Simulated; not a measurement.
# Cost against accuracy in the optics of MnSe2 (model structure), part 2 of 2

How far do the settings move the optical read-outs of MnSe2 (model structure)? The structure is a model built here, which may or may not match a known phase.

DFT, PBE, plane-wave PAW, default files, scalar-relativistic, independent-particle optical response without local fields.

So far. Step 4 (Functional r2SCAN): The strongest peak goes from 2.89 to 3.35 eV, at 3.6 times the base run's time. Step 5 (Spin-orbit coupling): The strongest peak, at 2.89 eV before, now lies at 9.64 eV (another peak of like height takes the lead), at 8.7 times the base run's time.

## Step 7: Settings drawn wide

Against step 3, at the same geometry, the threshold changes.

A run with unusual but legal settings.

The input, input.yaml:

```yaml
crystal:
  lattice:
    - [3.4736629149, -2.8e-09, 0.0]
    - [1.7368314598, 3.0082803271, 0.0]
    - [0.0, 0.0, 17.88]
  atoms:
    - { symbol: Se, position: [0.0, 0.0, 0.5804779033] }
    - { symbol: Se, position: [0.6666666667, 0.6666666667, 0.4195220967] }
    - { symbol: Mn, position: [0.3333333333, 0.3333333333, 0.5], spin: 4.0 }
magnetization:
  spin_polarized: true
kpoints:
  mp_grid: { grid: [12, 12, 1] }
scf:
  occupations: { method: fermi_dirac, width: 0.05 }
  convergence: { dr2_threshold: 1.0e-11 }
hamiltonian:
  xc: pbe
  pseudopotentials: { kind: paw }
output:
  optics:
    e_range: [0, 15]
    de: 0.05
    sigma: 0.05
    drude_damping: 0.05
    nscf_kmesh: { grid: [21, 21, 1] }
    bands: { spectra_wanted_up_to: 15 }
```

The run is started by

```console
> dft run input.yaml --threads 4 --pin off --max-ram 8192MiB --backend cpu --events-out ev --progress --plain --runs-dir out
```

Numbers of over 12 decimals in the logs are rounded to 6 here.

The program printed:

```text
[...]
Crystal: 3 atoms, lattice volume = 186.842 Å³
Basis set: ecut = 420 eV, 3641 PW (Γ)
Bands: 31, of which v1, the nominal top of the filled ones, is band 24 counted from 1 (23 counted from 0)
[...]
k-points: 19 of 144
[...]
SCF 1 converged in 13 iterations: F = -14838.428889 eV  dr2 = 2.69e-12
[...]
SCF converged after 13 iterations
Magnetization: 2.8194 μB (24.9097 up, 22.0903 down)
[...]
Free energy (F): -14838.428889 eV
[...]
Fermi energy:    -0.043622 eV
[...]
(head of the table of spectra)
# intraband_term = drude
# n_periodic_directions = 2
[...]
# eps1_interband_at_0_completed(xx yy zz) = 22.861920 22.861920 4.119695
# k_sum = mesh_cells
# eps2_relative_error = 0.0038
# drude_weight_relative_error = 0.0119
# eps1_interband_at_0_relative_error = 0.0136
# f_sum_interband_n_eff(xx yy zz) = 18.056389 18.056389 18.446116
# f_sum_interband_n_eff_momentum_only(xx yy zz) = 15.163599 15.163599 15.530174
# fermi_ev = -0.048729
# fermi_mp_grid = 21 21 1
# fermi_mp_shift = 0 0 0
# occupation_method = fermi_dirac
# smearing_width_ev = 5e-2
# drude_damping_ev = 5e-2
[...]
# drude_plasma_energy_ev(xx yy zz) = 1.619909 1.619909 0.000000
# f_sum_intraband_n_eff(xx yy zz) = 0.355582 0.355582 0.000000
# f_sum_n_eff(xx yy zz) = 18.411971 18.411971 18.446116 of n_electrons = 47.000000
```

Run time: 62 s. Hardware: 4 threads of Intel Xeon Platinum 8175M at 2.50GHz (Skylake/Cascade Lake), shared host; peak memory 2.1 GiB.

Read-outs, printed or worked out from the files:

| Property | Result |
| --- | --- |
| magnetization | 2.819 μB |
| absolute magnetization | 3.213 μB |
| site moments | -0.06224, -0.06224, 2.803 μB |
| strongest absorbance peak | 2.894 eV |
| peak absorbance | 14.99 % |
| bands summed | 71 |
| spectra valid up to | 22.25 eV |
| program's estimate of the k-sum error in Im epsilon | 0.38 % |
| electrons in the f-sum | 18.41 |

The absorbance of the free sheet has structure finer than the step of the table below, so its rows give means over 1 eV, whole bins alone (the curve runs from 0.3 to 15 eV). Peaks (eV: height): base run 1.4: 12.1, 2.9: 15.0, 3.9: 11.4, 8.6: 11.5, 9.2: 12.2, 9.7: 14.6, 11.7: 11.5; settings drawn wide 1.4: 12.1, 2.9: 15.0, 3.9: 11.4, 8.6: 11.5, 9.2: 12.2, 9.7: 14.6, 11.7: 11.5.

The runs together. The absorbance of the free sheet by photon energy; means over each step:

```
photon energy (eV)  base run (%)  settings drawn wide (%)
                 1          6.68                     6.68
                 2          8.59                     8.59
                 3          11.3                     11.3
                 4          8.36                     8.36
                 5          5.99                     5.99
                 6          4.81                     4.81
                 7          7.47                     7.47
                 8          8.07                     8.07
                 9          11.1                     11.1
                10          13.0                     13.0
                11          10.3                     10.3
                12          9.76                     9.76
                13          6.69                     6.69
                14          6.26                     6.26
```

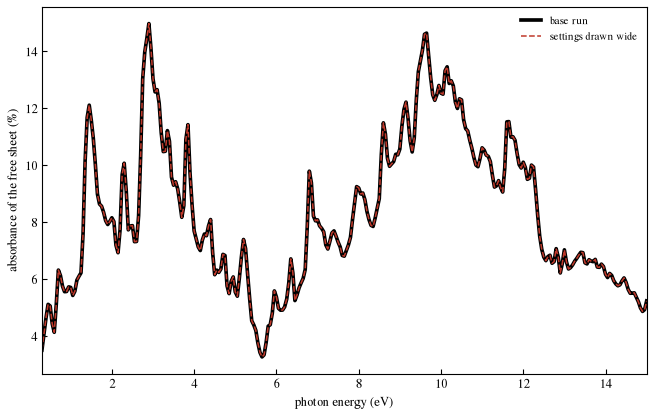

Absorbance of the free sheet, plotted against photon energy.

The strongest peak stays at 2.89 eV, at about the same cost.

## Step 8: Open boundary along the normal

Images of the sheet along the normal can still act on each other, so their distance or their coupling is changed.

Edit input.yaml of step 7 so:

```diff
@@ -9,2 +9,3 @@
     - { symbol: Mn, position: [0.3333333333, 0.3333333333, 0.5], spin: 4.0 }
+  periodic: [true, true, false]
 magnetization:
@@ -15,3 +16,2 @@
   occupations: { method: fermi_dirac, width: 0.05 }
-  convergence: { dr2_threshold: 1.0e-11 }
 hamiltonian:
```

The program printed:

```text
[...]
Crystal: 3 atoms, lattice volume = 308.851 Å³
Basis set: ecut = 420 eV, 6009 PW (Γ)
Bands: 31, of which v1, the nominal top of the filled ones, is band 24 counted from 1 (23 counted from 0)
[...]
k-points: 19 of 144
[...]
SCF 1 converged in 13 iterations: F = -14838.428926 eV  dr2 = 1.10e-12
[...]
SCF converged after 13 iterations
Magnetization: 2.8194 μB (24.9097 up, 22.0903 down)
[...]
Free energy (F): -14838.428926 eV
[...]
Fermi energy:    -5.071141 eV
[...]
(head of the table of spectra)
# intraband_term = drude
# n_periodic_directions = 2
[...]
# eps1_interband_at_0_completed(xx yy zz) = 14.221280 14.221280 2.887298
# k_sum = mesh_cells
# eps2_relative_error = 0.0039
# drude_weight_relative_error = 0.0120
# eps1_interband_at_0_relative_error = 0.0135
# f_sum_interband_n_eff(xx yy zz) = 18.132492 18.132492 18.522303
# f_sum_interband_n_eff_momentum_only(xx yy zz) = 15.212216 15.212216 15.576749
# fermi_ev = -5.076241
# fermi_mp_grid = 21 21 1
# fermi_mp_shift = 0 0 0
# occupation_method = fermi_dirac
# smearing_width_ev = 5e-2
# drude_damping_ev = 5e-2
[...]
# drude_plasma_energy_ev(xx yy zz) = 1.259927 1.259927 0.000000
# f_sum_intraband_n_eff(xx yy zz) = 0.355569 0.355569 0.000000
# f_sum_n_eff(xx yy zz) = 18.488061 18.488061 18.522303 of n_electrons = 47.000000
```

Run time: 2.3 min. Hardware: 4 threads; peak memory 3 GiB.

Numbers from this step:

- strongest absorbance peak: 9.630 eV
- peak absorbance: 15.03 %
- bands summed: 88
- spectra valid up to: 23.02 eV
- program's estimate of the k-sum error in Im epsilon: 0.39 %
- electrons in the f-sum: 18.49

The absorbance of the free sheet has structure finer than the step of the table below, so its rows give means over 1 eV, whole bins alone (the curve runs from 0.3 to 15 eV). Peaks (eV: height): base run 1.4: 12.1, 2.9: 15.0, 3.9: 11.4, 8.6: 11.5, 9.2: 12.2, 9.7: 14.6, 11.7: 11.5; open boundary along the normal 1.4: 12.1, 2.9: 15.0, 3.9: 11.4, 8.6: 11.8, 9.1: 12.0, 9.7: 15.0, 11.6: 11.3.

The runs together. Table of absorbance of the free sheet by photon energy; means over each step:

```
photon energy (eV)  base run (%)  open boundary along the normal (%)
                 1          6.68                                6.68
                 2          8.59                                8.59
                 3          11.3                                11.3
                 4          8.36                                8.36
                 5          5.99                                6.00
                 6          4.81                                4.77
                 7          7.47                                7.58
                 8          8.07                                7.90
                 9          11.1                                11.0
                10          13.0                                13.2
                11          10.3                                10.2
                12          9.76                                9.74
                13          6.69                                6.70
                14          6.26                                6.29
```

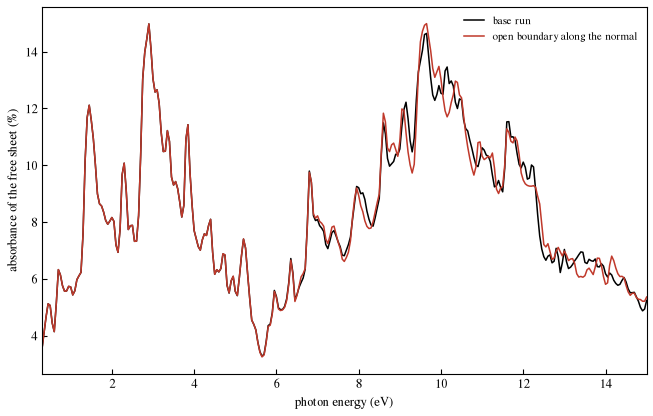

Absorbance of the free sheet against photon energy.

The strongest peak, at 2.89 eV before, now lies at 9.63 eV (another peak of like height takes the lead), at 2.2 times the base run's time.

## Step 9: Cost and result

Missteps, static runs and runs along another axis are left out of this table.

Times are for 4 threads of Intel Xeon Platinum 8175M at 2.50GHz (Skylake/Cascade Lake), shared host. The runs compared:

```
no.                             run  strongest absorbance peak (eV)     time  memory (GiB)
  1                        spectrum                           2.894     63 s           2.1
  2               functional r2SCAN                           3.347  3.7 min           2.8
  3             spin-orbit coupling                           9.635  9.1 min           3.3
  4             settings drawn wide                           2.894     62 s           2.1
  5  open boundary along the normal                           9.630  2.3 min           3.0
```

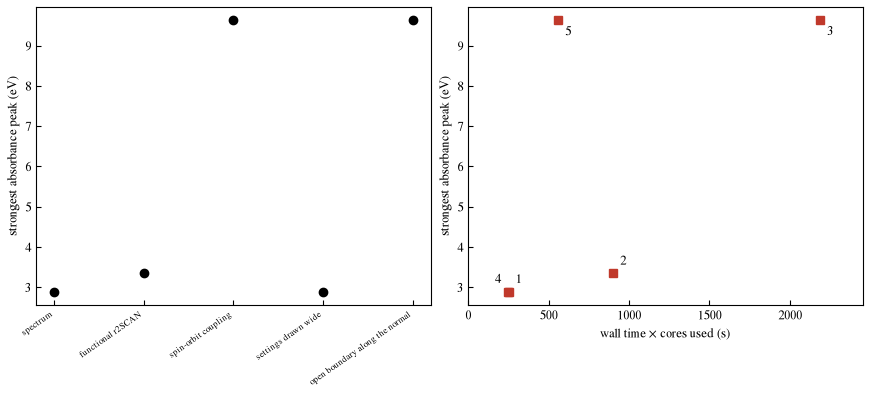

The series as plots; the last panel sets the first result against cost, with the runs numbered as in the table.

## Step 10: What came out

* strongest absorbance peak: 2.89 eV
* peak absorbance: 15.0 %

In words: In the base run the highest peak of the absorbance, the carriers’ rise at the lowest energies apart, is 15.0 % of normally incident light, at 2.89 eV (E ∥ x, up to 15 eV). The carriers' damping of 0.05 eV is typed, not computed; it shapes the response at the lowest energies. The magnetic state comes from one start and need not be the lowest. In the base run the cell is 17.9 Å high, and the in-plane polarisability is (ε − 1) times that height over 4π; a run in another cell uses its own height. The Fermi-Dirac width of 0.05 eV acts as an electron temperature of 580 K in the carriers' term.

[Logs are printed without paths, hosts, clocks, repeated set-up lines and the standing remarks that a program may print on its own settings, such as how far it seeks lower states.]

[Hosts, paths, dates, database ids (printed as entryN), source tags and the programs' standing remarks are cut or masked in the printed files.]
